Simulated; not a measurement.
Consider Ru.

```yaml
crystal:
  lattice:
    - [2.65103, 0.00000, 0.00000]
    - [-1.32552, 2.29586, 0.00000]
    - [0.00000, 0.00000, 4.19523]
  atoms:
    - { symbol: Ru, position: [0.33333, 0.66667, 0.25000] }
    - { symbol: Ru, position: [0.66667, 0.33333, 0.75000] }
```

Space group P6₃/mmc; computed pressure about 28 GPa in this cell; computed without spin polarisation.

All numbers below come from DFT, PBE, PAW with the program's default frozen-core files, scalar-relativistic.

**What will maps of the valence pseudo-density and electron localisation function show?**

Ru–Ru (2.65 Å): the density is about 0.43 e/Å³ at the midpoint; the ELF is about 0.30 at the midpoint.

**Does the calculation give a band gap?**

It is metallic or semimetallic at this level of theory: no gap opens.

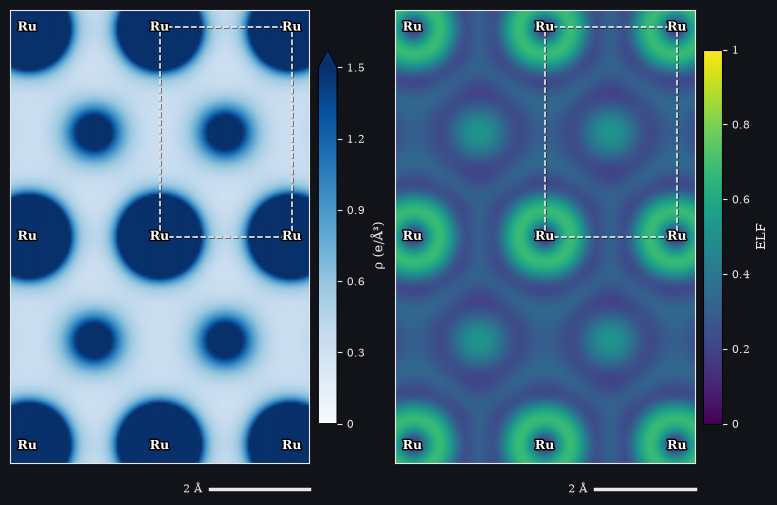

Computed valence pseudo-density and electron localisation function on the (100) plane of the conventional cell, in this order. Atoms just off the plane (Ru, 0.8 Å away) can leave unmarked features too.

In a PAW calculation such maps are meaningful between the atoms, not at the nuclei.

Run time: the run behind this (2 atoms in its input) took 4.4 s on one thread of Arm Neoverse V2, with a peak memory of 0.35 GiB. The command was `dft run input.yaml --threads 1 --pin off --max-ram 3072MiB --backend cpu --events-out ev --progress --plain --runs-dir out`. The host was shared, so the time is rough. The program was a development build.
